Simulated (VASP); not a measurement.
# Electron bands of SnTe, by element

SnTe (space group Fm3̄m, No. 225), a = 6.320 Å. Computed with LDA in VASP (a plane-wave cutoff of 350 eV and 6 × 6 × 6 k-points). The size of the dots shows how much of each state lies on each element, as shares of the weight projected on atoms.

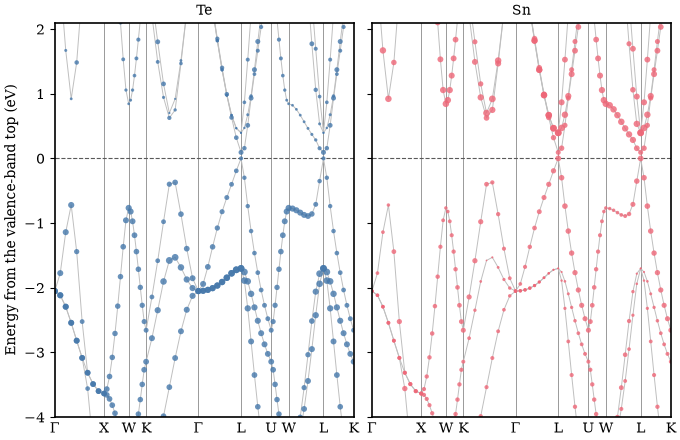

At the valence-band top, at L, 66 % of the weight lies on Sn and 34 % on Te. At the conduction-band bottom, at L, 50 % of the weight lies on Te and 50 % on Sn. Both band edges lie at L on this path. The gap is 0.09 eV and direct on this path, to within 0.01 eV. The run leaves out spin–orbit coupling, which for Te and Sn splits and shifts bands noticeably.

Cost of the run (VASP, SCF and bands, LDA, SnTe, 2 atoms, k-mesh 6×6×6, cutoff 350 eV): 7.4 s of wall time on 4 MPI ranks of Intel Xeon 6975P-C (Granite Rapids), shared host.
